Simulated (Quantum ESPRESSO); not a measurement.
# ZrO2 (P4_2/nmc): Raman and infrared activity, part 2 of 3

Wanted: vibrational spectra of ZrO2 (P4_2/nmc) from linear and non-linear response.

Quantum ESPRESSO 8.0 development, patched; DFT LDA, scalar-relativistic, plane waves, PseudoDojo norm-conserving pseudopotentials.

So far. Step 2 (A first look): A gap of 3.9 eV opens on this mesh, so the crystal is taken as an insulator; the start stands at -7.9 GPa. Step 4 (Ground state): The cell stands at -0.043 GPa, close enough for phonons. The relaxed cell has a = 3.556, c = 5.108 Å (conventional setting).

### 5. Zone-centre response

At q = 0 one unit cell holds all displacements; symmetry groups them into irreducible representations that are solved one by one. The response to a field gives ε∞ and the Born charges, which polar modes need. Third-order response adds the Raman tensors.

File ph.in:

```
phonons
 &inputph
    prefix='x',
    outdir='./tmp',
    fildyn='g.dyn',
    tr2_ph=1.0d-18,
    epsil=.true.,
    lraman=.true.,
    elop=.true.,
 /
0.000000000000 0.000000000000 0.000000000000
```

The run is started by

```sh
> OMP_NUM_THREADS=1 mpirun -n 8 ph.x -nk 8 -in ph.in > ph.out
```

The log of the run:

```text
[banners, grids, parts of the stress and lines that vanish by symmetry left out]
[banner, memory and clock lines left out]
Program PHONON v.8.0dev

[...]
(   1q-points):
[...]
Exchange-correlation= PW
                           (   1   4   0   0   0   0   0)
[...]
kinetic-energy cut-off    =      84.0000  Ry
     charge density cut-off    =     336.0000  Ry
     convergence threshold     =      1.0E-18
[...]
Exchange-correlation= PW
                           (   1   4   0   0   0   0   0)
[...]
q = (   0.0000000   0.0000000   0.0000000 )
     17 Sym.Ops. (with q -> -q+G )
     G cutoff =  384.3338  (  45385 G-vectors)     FFT grid: ( 40, 40, 60)
     number of k points=    45
[...]
Mode symmetry, D_4h(4/mmm) point group:
[...]
Dielectric constant
[...]
End of electric fields calculation
          Dielectric constant in cartesian axis
          (       5.735289417       0.000000000       0.000000000 )
          (       0.000000000       5.735289417       0.000000000 )
          (       0.000000000       0.000000000       5.232105527 )
          Effective charges (d Force / dE) in cartesian axis without acoustic sum rule applied (asr)
           atom    1  Zr    Mean Z*:        5.52542
      Ex  (        5.74344       -0.00000        0.00000 )
      Ey  (        0.00000        5.74344        0.00000 )
      Ez  (        0.00000        0.00000        5.08940 )
           atom    2  Zr    Mean Z*:        5.52542
      Ex  (        5.74344        0.00000        0.00000 )
      Ey  (        0.00000        5.74344        0.00000 )
      Ez  (        0.00000        0.00000        5.08940 )
           atom    3  O     Mean Z*:       -2.76329
      Ex  (       -2.19528        0.00000        0.00000 )
      Ey  (        0.00000       -3.54828        0.00000 )
      Ez  (        0.00000        0.00000       -2.54630 )
           atom    4  O     Mean Z*:       -2.76329
      Ex  (       -3.54828       -0.00000        0.00000 )
      Ey  (        0.00000       -2.19528        0.00000 )
      Ez  (        0.00000        0.00000       -2.54630 )
           atom    5  O     Mean Z*:       -2.76329
      Ex  (       -2.19528        0.00000        0.00000 )
      Ey  (        0.00000       -3.54828        0.00000 )
      Ez  (        0.00000        0.00000       -2.54630 )
           atom    6  O     Mean Z*:       -2.76329
      Ex  (       -3.54828        0.00000        0.00000 )
      Ey  (        0.00000       -2.19528        0.00000 )
      Ez  (        0.00000        0.00000       -2.54630 )
          Effective charges Sum: Mean:       -0.00230
[...]
Effective charges (d Force / dE) in cartesian axis with asr applied:
           atom    1  Zr    Mean Z*:        5.52581
[...]
atom    2  Zr    Mean Z*:        5.52581
[...]
atom    3  O     Mean Z*:       -2.76290
[...]
atom    4  O     Mean Z*:       -2.76290
[...]
atom    5  O     Mean Z*:       -2.76290
[...]
atom    6  O     Mean Z*:       -2.76290
[...]
Dielectric constant from finite-differences
          (       5.735360072       0.000000000       0.000000000 )
          (       0.000000000       5.735360072       0.000000000 )
          (       0.000000000       0.000000000       5.232089615 )
[...]
(       0.000000000       0.000000000       0.000000000 )
          (       0.000000000       0.000000000       0.000000000 )
          (       0.000000000       0.000000000       0.000000000 )
          (       0.000000000       0.000000000      -0.000000000 )
          (       0.000000000       0.000000000       0.000000000 )
          (      -0.000000000       0.000000000       0.000000000 )
          (       0.000000000       0.000000000       0.000000000 )
          (       0.000000000       0.000000000       0.000000000 )
[...]
(       0.000000000       0.000000000      -0.297972677 )
          (       0.000000000      -0.297972677       0.000000000 )
          (       0.223370774       0.000000000       0.000000000 )
          (       0.000000000      -0.312353238       0.000000000 )
          (       0.000000000       0.000000000      -0.567585899 )
[...]
Representation #   1 mode #   1
[...]
End of self-consistent calculation
     Convergence has been achieved
     Representation #   2 mode #   2
[...]
End of self-consistent calculation
     Convergence has been achieved
     Representation #   3 mode #   3
[...]
End of self-consistent calculation
     Convergence has been achieved
     Representation #   4 modes #   4   5
[...]
End of self-consistent calculation
     Convergence has been achieved
     Representation #   5 modes #   6   7
[...]
Convergence has been achieved
     Representation #   6 modes #   8   9
[...]
Convergence has been achieved
     Representation #   7 mode #  10
[...]
Convergence has been achieved
     Representation #   8 mode #  11
[...]
Convergence has been achieved
     Representation #   9 mode #  12
[...]
Convergence has been achieved
     Representation #  10 modes #  13  14
[...]
Convergence has been achieved
     Representation #  11 modes #  15  16
[...]
End of self-consistent calculation
     Convergence has been achieved
     Representation #  12 modes #  17  18
[...]
End of self-consistent calculation
     Convergence has been achieved
[...]
Dielectric constant in cartesian axis
          (       5.735289417       0.000000000       0.000000000 )
          (       0.000000000       5.735289417       0.000000000 )
          (       0.000000000       0.000000000       5.232105527 )
          Effective charges (d Force / dE) in cartesian axis without acoustic sum rule applied (asr)
           atom    1  Zr    Mean Z*:        5.52542
      Ex  (        5.74344       -0.00000        0.00000 )
      Ey  (        0.00000        5.74344        0.00000 )
      Ez  (        0.00000        0.00000        5.08940 )
           atom    2  Zr    Mean Z*:        5.52542
      Ex  (        5.74344        0.00000        0.00000 )
      Ey  (        0.00000        5.74344        0.00000 )
      Ez  (        0.00000        0.00000        5.08940 )
           atom    3  O     Mean Z*:       -2.76329
      Ex  (       -2.19528        0.00000        0.00000 )
      Ey  (        0.00000       -3.54828        0.00000 )
      Ez  (        0.00000        0.00000       -2.54630 )
           atom    4  O     Mean Z*:       -2.76329
      Ex  (       -3.54828       -0.00000        0.00000 )
      Ey  (        0.00000       -2.19528        0.00000 )
      Ez  (        0.00000        0.00000       -2.54630 )
           atom    5  O     Mean Z*:       -2.76329
      Ex  (       -2.19528        0.00000        0.00000 )
      Ey  (        0.00000       -3.54828        0.00000 )
      Ez  (        0.00000        0.00000       -2.54630 )
           atom    6  O     Mean Z*:       -2.76329
      Ex  (       -3.54828        0.00000        0.00000 )
      Ey  (        0.00000       -2.19528        0.00000 )
      Ez  (        0.00000        0.00000       -2.54630 )
          Effective charges Sum: Mean:       -0.00230
[...]
Effective charges (d Force / dE) in cartesian axis with asr applied:
           atom    1  Zr    Mean Z*:        5.52581
[...]
atom    2  Zr    Mean Z*:        5.52581
[...]
atom    3  O     Mean Z*:       -2.76290
[...]
atom    4  O     Mean Z*:       -2.76290
[...]
atom    5  O     Mean Z*:       -2.76290
[...]
atom    6  O     Mean Z*:       -2.76290
[...]
q = (    0.000000000   0.000000000   0.000000000 )
[...]
freq (    1) =      -0.093054 [THz] =      -3.103934 [cm-1]
     freq (    2) =      -0.093054 [THz] =      -3.103934 [cm-1]
     freq (    3) =       0.070561 [THz] =       2.353653 [cm-1]
     freq (    4) =       4.309040 [THz] =     143.734114 [cm-1]
     freq (    5) =       4.309040 [THz] =     143.734114 [cm-1]
     freq (    6) =       4.383370 [THz] =     146.213491 [cm-1]
     freq (    7) =       4.383370 [THz] =     146.213491 [cm-1]
     freq (    8) =       7.979318 [THz] =     266.161386 [cm-1]
     freq (    9) =       9.690336 [THz] =     323.234807 [cm-1]
     freq (   10) =      10.032434 [THz] =     334.645989 [cm-1]
     freq (   11) =      13.245603 [THz] =     441.825765 [cm-1]
     freq (   12) =      13.245603 [THz] =     441.825765 [cm-1]
     freq (   13) =      13.898968 [THz] =     463.619659 [cm-1]
     freq (   14) =      13.898968 [THz] =     463.619659 [cm-1]
     freq (   15) =      17.988293 [THz] =     600.024853 [cm-1]
     freq (   16) =      19.463542 [THz] =     649.233863 [cm-1]
     freq (   17) =      19.463542 [THz] =     649.233863 [cm-1]
     freq (   18) =      19.887685 [THz] =     663.381777 [cm-1]
[...]
Mode symmetry, D_4h(4/mmm) point group:
     freq (   1-   2) =         -3.1  [cm-1]   --> E_u  X_5' M_5'  I
     freq (   3-   3) =          2.4  [cm-1]   --> A_2u X_4' M_4'  I
     freq (   4-   5) =        143.7  [cm-1]   --> E_g  X_5  M_5   R
     freq (   6-   7) =        146.2  [cm-1]   --> E_u  X_5' M_5'  I
     freq (   8-   8) =        266.2  [cm-1]   --> A_1g X_1  M_1   R
     freq (   9-   9) =        323.2  [cm-1]   --> B_1g X_2  M_2   R
     freq (  10-  10) =        334.6  [cm-1]   --> A_2u X_4' M_4'  I
     freq (  11-  12) =        441.8  [cm-1]   --> E_u  X_5' M_5'  I
     freq (  13-  14) =        463.6  [cm-1]   --> E_g  X_5  M_5   R
     freq (  15-  15) =        600.0  [cm-1]   --> B_1g X_2  M_2   R
     freq (  16-  17) =        649.2  [cm-1]   --> E_g  X_5  M_5   R
     freq (  18-  18) =        663.4  [cm-1]   --> B_2u X_3' M_3'
```

Wall time 29 min (8 MPI ranks of Arm Neoverse V2, shared host).

Read from the output:

- miss of the charge sum rule: 0.006400 e
- largest acoustic frequency at the zone centre before the sum rule: -3.1 cm⁻¹
- highest optical zone-centre mode (no LO-TO term): 663.4 cm⁻¹
- lowest optical zone-centre mode: 143.7 cm⁻¹
- mean high-frequency dielectric constant: 5.568
- largest Born charge in size (third of the trace): 5.525 e

Born charge (rows field, columns displacement), before the sum rule (e), principal values of the symmetric part by kind of site:

```csv
atom,atoms with these values,low,middle,high,mean
Zr1,2,5.09,5.74,5.74,5.53
O3,4,-3.55,-2.55,-2.20,-2.76
```

In full for Zr1:

```
5.74 0.00 0.00
0.00 5.74 0.00
0.00 0.00 5.09
```

High-frequency dielectric tensor:

```
5.74 0.00 0.00
0.00 5.74 0.00
0.00 0.00 5.23
```

The acoustic modes at Γ come out as far as 3.1 cm⁻¹ from zero, where they should vanish, a small numerical error; the Born charges miss their sum rule by 0.0064 e, which is good.

### 6. Modes with the sum rule

A rigid shift of the crystal must cost nothing, but grids and finite bases break this; the acoustic sum rule is imposed before the matrix is diagonalised again. With Born charges the intensities follow, and the static dielectric tensor.

File dynmat.in:

```
 &input
    fildyn='g.dyn',
    asr='crystal',
    fileig='dynmat.eig',
    lperm=.true.,
 /
```

The run is started by

```sh
> dynmat.x -in dynmat.in > dynmat.out
```

The log of the run:

```text
[banner, memory and clock lines left out]
Program DYNMAT v.8.0dev

     Reading Dynamical Matrix from file g.dyn
     ...Force constants read
     ...epsilon and Z* read
     ...Raman cross sections read
     Acoustic Sum Rule: || Z*(ASR) - Z*(orig)|| =    2.622285E-03
     Acoustic Sum Rule: ||dyn(ASR) - dyn(orig)||=    7.120491E-05
     A direction for q was not specified:TO-LO splitting will be absent

     Polarizability (A^3 units)
     multiply by 0.396429 for Clausius-Mossotti correction (not under assume_isolated = 'mt')
        24.339056    0.000000    0.000000
         0.000000   24.339056    0.000000
         0.000000    0.000000   21.752726

     IR activities are in (D/A)^2/amu units
     Raman activities are in A^4/amu units
     multiply Raman by 0.024698 for Clausius-Mossotti correction (not under assume_isolated = 'mt')

# mode   [cm-1]    [THz]      IR          Raman   depol.fact
    1      0.00    0.0000    0.0000         0.0000    0.3825
    2      0.00    0.0000    0.0000         0.0000    0.7086
    3      0.00    0.0000    0.0000         0.0000    0.6256
    4    143.73    4.3090    0.0000         1.2487    0.7500
    5    143.73    4.3090    0.0000         1.2487    0.7500
    6    146.26    4.3849   24.0063         0.0000    0.7500
    7    146.26    4.3849   24.0063         0.0000    0.7500
    8    266.16    7.9793    0.0000        96.0196    0.2526
    9    323.23    9.6903    0.0000        19.2759    0.7500
   10    334.63   10.0319   50.4743         0.0000    0.6464
   11    441.84   13.2460   42.8882         0.0000    0.7208
   12    441.84   13.2460   42.8882         0.0000    0.7037
   13    463.62   13.8990    0.0000        19.7492    0.7500
   14    463.62   13.8990    0.0000        19.7492    0.7500
   15    600.02   17.9883    0.0000        24.6076    0.7500
   16    649.23   19.4635    0.0000        48.2545    0.7500
   17    649.23   19.4635    0.0000        48.2545    0.7500
   18    663.38   19.8877    0.0000         0.0000    0.7240

Electronic dielectric permittivity tensor (relative, adimensional)
         5.735289    0.000000    0.000000
         0.000000    5.735289    0.000000
         0.000000    0.000000    5.232106

 ... with zone-center polar mode contributions
        50.043689   -0.000000   -0.000000
        -0.000000   50.043689    0.000000
        -0.000000    0.000000   20.116503

[end of the log left out, with the tail of the file of modes that dynmat.x writes under the same name]
```

Wall time 0.46 s (1 thread).

Read from the output:

```yaml
mean_static_dielectric_constant: 40.07
```

Unit eigenvectors of the mass-weighted matrix after the sum rule; no LO-TO term. The modes at Γ (shares of kinetic energy by element, %):

```csv
mode,frequency (cm⁻¹),Zr %,O %
1,0.0,74,26
2,0.0,74,26
3,0.0,74,26
4,143.7,98,2
5,143.7,98,2
6,146.3,14,86
7,146.3,14,86
8,266.2,0,100
9,323.2,93,7
10,334.6,26,74
11,441.8,12,88
12,441.8,12,88
13,463.6,1,99
14,463.6,1,99
15,600.0,7,93
16,649.2,2,98
17,649.2,2,98
18,663.4,0,100
```

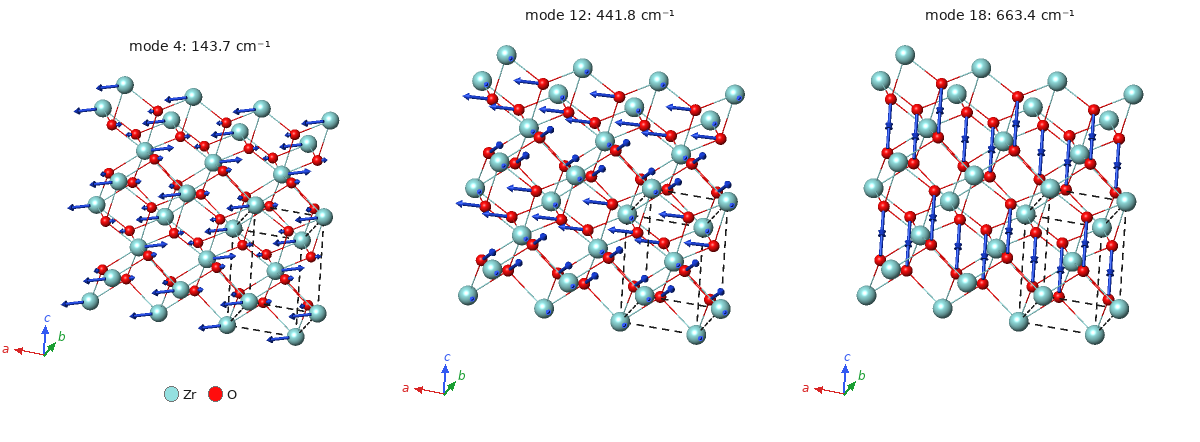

Displacement patterns of modes 4, 12 and 18 at Γ; arrows are exaggerated. 3×1×2 cells are drawn. Some periodic images of atoms are drawn too.

Degenerate modes summed, no LO-TO term. Infrared lines, with heights relative to the strongest:

```csv
position (cm⁻¹),lines merged,"IR intensity, relative"
144,2,0.0
146,2,56
266,1,0.0
323,1,0.0
335,1,59
442,2,100
464,2,0.0
600,1,0.0
649,2,0.0
663,1,0.0
```

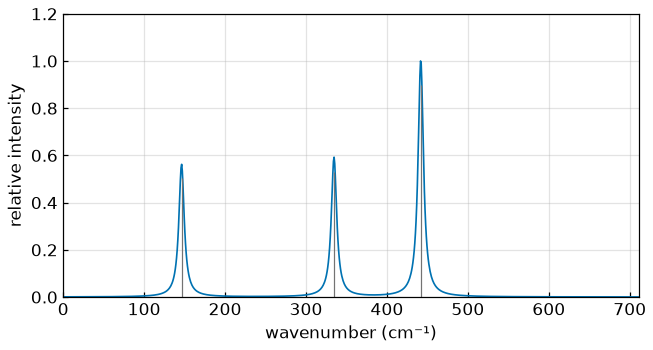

The infrared spectrum, broadened with Lorentzians of width 8 cm⁻¹; bars mark the lines.

Degenerate modes summed. Raman lines, with heights relative to the strongest:

```csv
position (cm⁻¹),lines merged,"Raman activity, relative"
144,2,2.6
146,2,0.0
266,1,99
323,1,20
335,1,0.0
442,2,0.0
464,2,41
600,1,25
649,2,100
663,1,0.0
```

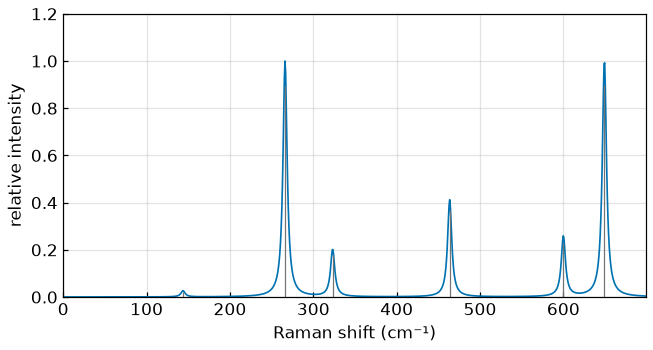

The Raman spectrum, broadened with Lorentzians of width 6 cm⁻¹; bars mark the lines.

Static dielectric tensor (ions relaxed, fixed cell):

```
50.04  0.00  0.00
 0.00 50.04  0.00
 0.00  0.00 20.12
```

The rule moves no optical mode by more than 0.1 cm⁻¹.

### 7. Sum rules set otherwise (asr simple)

The rule can be imposed in more than one way; the choices should agree where the raw error is small.

File dynmat.in:

```
 &input
    fildyn='g.dyn',
    asr='simple',
    fileig='dynmat.eig',
    lperm=.true.,
 /
```

The run is started by

```sh
> dynmat.x -in dynmat.in > dynmat.out
```

The log of the run:

```text
[banner, memory and clock lines left out]
Program DYNMAT v.8.0dev

     Reading Dynamical Matrix from file g.dyn
     ...Force constants read
     ...epsilon and Z* read
     ...Raman cross sections read
     A direction for q was not specified:TO-LO splitting will be absent

     Polarizability (A^3 units)
     multiply by 0.396429 for Clausius-Mossotti correction (not under assume_isolated = 'mt')
        24.339056    0.000000    0.000000
         0.000000   24.339056    0.000000
         0.000000    0.000000   21.752726

     IR activities are in (D/A)^2/amu units
     Raman activities are in A^4/amu units
     multiply Raman by 0.024698 for Clausius-Mossotti correction (not under assume_isolated = 'mt')

# mode   [cm-1]    [THz]      IR          Raman   depol.fact
    1     -0.00   -0.0000    0.0000         0.0000    0.2687
    2      0.00    0.0000    0.0000         0.0000    0.3554
    3      0.00    0.0000    0.0000         0.0000    0.3288
    4    143.73    4.3090    0.0000         1.2491    0.7500
    5    143.73    4.3090    0.0000         1.2491    0.7500
    6    146.34    4.3870   24.0128         0.0000    0.5187
    7    146.34    4.3870   24.0128         0.0000    0.7491
    8    266.12    7.9782    0.0000        96.0196    0.2526
    9    323.23    9.6903    0.0000        19.2768    0.7500
   10    334.62   10.0317   50.4743         0.0000    0.2848
   11    441.86   13.2467   42.8816         0.0000    0.5189
   12    441.86   13.2467   42.8816         0.0000    0.6880
   13    463.66   13.9003    0.0000        19.7491    0.7500
   14    463.66   13.9003    0.0000        19.7491    0.7500
   15    600.01   17.9878    0.0000        24.6067    0.7500
   16    649.26   19.4644    0.0000        48.2542    0.7500
   17    649.26   19.4644    0.0000        48.2542    0.7500
   18    663.37   19.8872    0.0000         0.0000    0.4444

Electronic dielectric permittivity tensor (relative, adimensional)
         5.735289    0.000000    0.000000
         0.000000    5.735289    0.000000
         0.000000    0.000000    5.232106

 ... with zone-center polar mode contributions
        50.015889   -0.000000    0.000000
        -0.000000   50.015889   -0.000000
         0.000000   -0.000000   20.116967

 [cm-1]
[end of the log left out, with the tail of the file of modes that dynmat.x writes under the same name]
```

Run time: 0.44 s. Hardware: 1 thread.

This step gave:

| Property | Result |
| --- | --- |
| mean static dielectric constant | 40.05 |

Zone-centre frequencies as printed; negative means imaginary. Modes:

```csv
mode,frequency (cm⁻¹)
1,0
2,0
3,0
4,143.7
5,143.7
6,146.3
7,146.3
8,266.1
9,323.2
10,334.6
11,441.9
12,441.9
13,463.7
14,463.7
15,600
16,649.3
17,649.3
18,663.4
```

Against the first rule no mode moves by more than 0.1 cm⁻¹.

### 8. Sum rules set otherwise (asr no)

Without the rule the raw error of the acoustic modes shows.

File dynmat.in:

```
 &input
    fildyn='g.dyn',
    asr='no',
    fileig='dynmat.eig',
    lperm=.true.,
 /
```

The run is started by

```sh
> dynmat.x -in dynmat.in > dynmat.out
```

The log of the run:

```text
[banner, memory and clock lines left out]
Program DYNMAT v.8.0dev

     Reading Dynamical Matrix from file g.dyn
     ...Force constants read
     ...epsilon and Z* read
     ...Raman cross sections read
     A direction for q was not specified:TO-LO splitting will be absent

     Polarizability (A^3 units)
     multiply by 0.396429 for Clausius-Mossotti correction (not under assume_isolated = 'mt')
        24.339056    0.000000    0.000000
         0.000000   24.339056    0.000000
         0.000000    0.000000   21.752726

     IR activities are in (D/A)^2/amu units
     Raman activities are in A^4/amu units
     multiply Raman by 0.024698 for Clausius-Mossotti correction (not under assume_isolated = 'mt')

# mode   [cm-1]    [THz]      IR          Raman   depol.fact
    1     -3.10   -0.0931    0.0000         0.0000    0.2964
    2     -3.10   -0.0931    0.0000         0.0000    0.6577
    3      2.35    0.0705    0.0000         0.0000    0.2569
    4    143.73    4.3090    0.0000         1.2487    0.7500
    5    143.73    4.3090    0.0000         1.2487    0.7500
    6    146.21    4.3834   24.0113         0.0000    0.7455
    7    146.21    4.3834   24.0113         0.0000    0.7481
    8    266.16    7.9793    0.0000        96.0196    0.2526
    9    323.23    9.6903    0.0000        19.2759    0.7500
   10    334.65   10.0324   50.5002         0.0000    0.3395
   11    441.83   13.2456   42.8843         0.0000    0.7322
   12    441.83   13.2456   42.8843         0.0000    0.7468
   13    463.62   13.8990    0.0000        19.7492    0.7500
   14    463.62   13.8990    0.0000        19.7492    0.7500
   15    600.02   17.9883    0.0000        24.6076    0.7500
   16    649.23   19.4635    0.0000        48.2545    0.7500
   17    649.23   19.4635    0.0000        48.2545    0.7500
   18    663.38   19.8877    0.0000         0.0000    0.7493

Electronic dielectric permittivity tensor (relative, adimensional)
         5.735289    0.000000    0.000000
         0.000000    5.735289    0.000000
         0.000000    0.000000    5.232106

 ... with zone-center polar mode contributions
        50.076851    0.000000   -0.000000
         0.000000   50.076851    0.000000
        -0.000000    0.000000   20.122558

 [cm-1]
[end of the log left out, with the tail of the file of modes that dynmat.x writes under the same name]
```

The job ended after 0.44 s (1 thread).

This step gave:

```yaml
mean_static_dielectric_constant: 40.09
```

Zone-centre frequencies as printed; negative means imaginary. Modes:

```csv
mode,frequency (cm⁻¹)
1,-3.1
2,-3.1
3,2.35
4,143.7
5,143.7
6,146.2
7,146.2
8,266.2
9,323.2
10,334.6
11,441.8
12,441.8
13,463.6
14,463.6
15,600
16,649.2
17,649.2
18,663.4
```

Against the first rule no mode moves by more than 3.2 cm⁻¹.

(Part 2 of 3 ends here.)

[Host names and launcher messages were left out of these logs when they were recorded.]

[Logs are printed without paths, hosts, clocks, repeated set-up lines and the standing remarks that a program may print on its own settings, such as how far it seeks lower states.]

[Hosts, paths, dates, database ids (printed as entryN), source tags and the programs' standing remarks are cut or masked in the printed files.]
